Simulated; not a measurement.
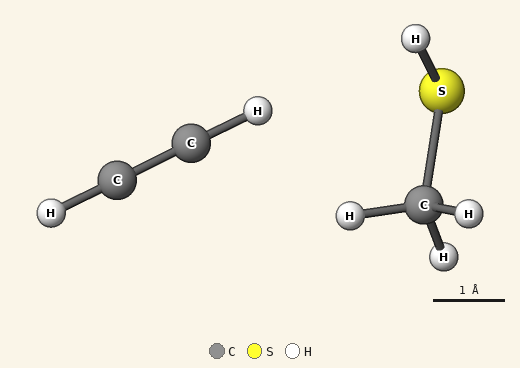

**Figure 1.** The structure (ball-and-stick view, seen at a tilt).

**Run report: C₃H₆S, single-point calculation**

System: C₃H₆S, SMILES CS.C#C.
Method: RKS PBE0-D4/def2-TZVPPD.

The geometry is a complex of two molecules. The geometry comes from this level: PBE0-D4/def2-TZVP.

**The program's output**
```
Functional definition: PBE0
  name "PBE0"
  cite "Adamo & Barone, J. Chem. Phys. 110, 6158 (1999) doi:10.1063/1.478522"
  cite "Perdew, Burke & Ernzerhof, Phys. Rev. Lett. 77, 3865 (1996) doi:10.1103/PhysRevLett.77.3865"
  parent pbe
  parameter a = 0.25
  parameter kappa = 0.804
  parameter beta = 0.06672455060314922
  exchange = (1 - a)*pbe_x(kappa = kappa, mu = beta*pi^2/3) + a*exact_x
  correlation = pbe_c(beta = beta)
1232 factors; their error is unknown
mean field evaluation 1: about -14028.1188 eV, gradient 5.7e1 eV
mean field evaluation 2: about -14026.4380 eV, gradient 6.0e1 eV
mean field evaluation 4: about -14035.5614 eV, gradient 3.1e0 eV
mean field evaluation 8: about -14035.5799 eV, gradient 5.1e-2 eV
mean field evaluation 16: about -14035.5987 eV, gradient 2.9e-5 eV
mean field -14035.59873942 eV, -515.7987400032 hartree, gradient 2.9e-5 eV, S^2 0.000000; 0 other end points of the search recorded, 0 dependent functions left out
reference -14035.59878468 eV, -515.7987416666 hartree; 20, 20 occupied and 244, 244 virtual orbitals, 1232 factors
Total energy: -14035.72167832 eV, -515.8032579244 hartree
```

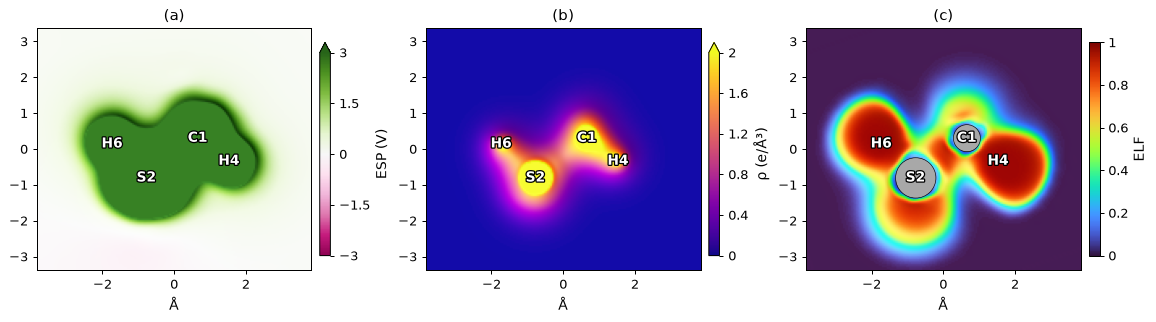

**Figure 2.** (a) electrostatic potential; (b) electron density; (c) ELF on the plane of atoms C1, S2 and H6. Grey discs, where drawn, cover atomic cores. The section cuts through C, S and H sites. S–H (1.34 Å): ρ is about 1.5 e/Å³ halfway; the ELF climbs to about 1 towards the hydrogen.

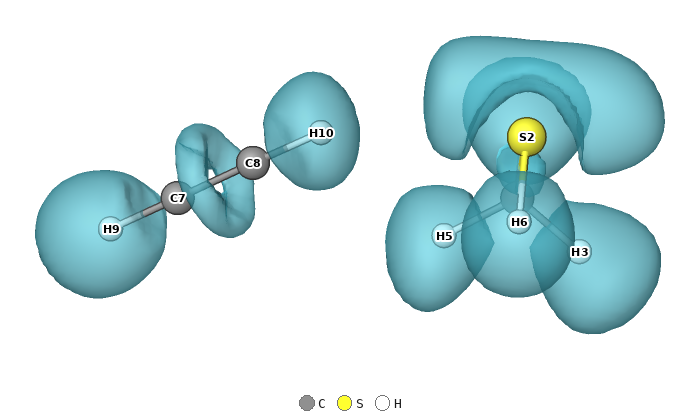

**Figure 3.** Isosurface of the electron localisation function at 0.85 (cyan), seen from the side. Only the valence region is drawn (cores and ρ < 0.01 e/Å³ removed). Values along the shortest contacts: C–C (1.20 Å): the ELF peaks at about 0.85 between the atoms; a multiple bond by its length, whose ELF region spreads away from the axis.

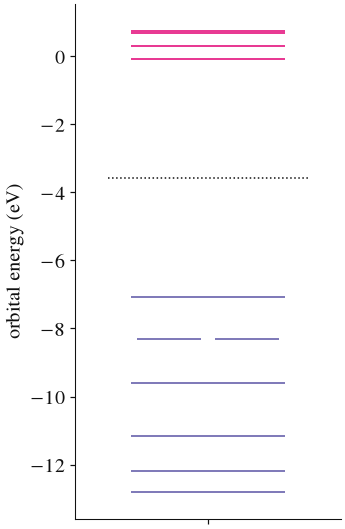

**Figure 4.** Orbital energies near the frontier; the dotted line parts filled from empty levels, and levels within 0.02 eV of each other stand side by side. Highest filled −7.09 eV, lowest empty −0.08 eV, 7.01 eV apart.

The run was set up as follows.

**Input**
```yaml
crystal:
  periodic: [false, false, false]
  atoms:
    - {symbol: C, position_ang: [-0.172808, -0.119178, -1.672882]}
    - {symbol: S, position_ang: [-0.740055, 1.539021, -1.233199]}
    - {symbol: H, position_ang: [0.401828, -0.106067, -2.597656]}
    - {symbol: H, position_ang: [-1.071744, -0.715461, -1.828513]}
    - {symbol: H, position_ang: [0.408204, -0.568566, -0.868011]}
    - {symbol: H, position_ang: [0.471051, 2.103609, -1.105984]}
    - {symbol: C, position_ang: [0.423691, -0.935951, 2.696799]}
    - {symbol: C, position_ang: [-0.073806, -0.130620, 1.962278]}
    - {symbol: H, position_ang: [0.861529, -1.649178, 3.355017]}
    - {symbol: H, position_ang: [-0.507990, 0.582393, 1.292050]}
basis:
  gaussian: {orbitals: "def2-TZVPPD.json"}
hamiltonian: {xc: pbe0, dispersion: d4}
output: {orbitals: {seedname: orbitals}}
```

Run as:
```bash
dft run in.yaml --threads 4 --pin off --events-out ev --progress --plain --max-ram 9574MiB
```

**Results in brief**

```csv
quantity,value
outcome,converged
total energy,−14035.7217 eV
mean-field energy,−14035.5988 eV
dispersion energy,−0.1229 eV
SCF solution under orbital rotations,stable
HOMO,−7.09 eV
LUMO,−0.08 eV
hardware,"4 threads of Intel Xeon, 31 GiB of memory available, shared host"
wall time,2.4 s (CPU time 7.5 s)
peak memory,0.52 GiB
```
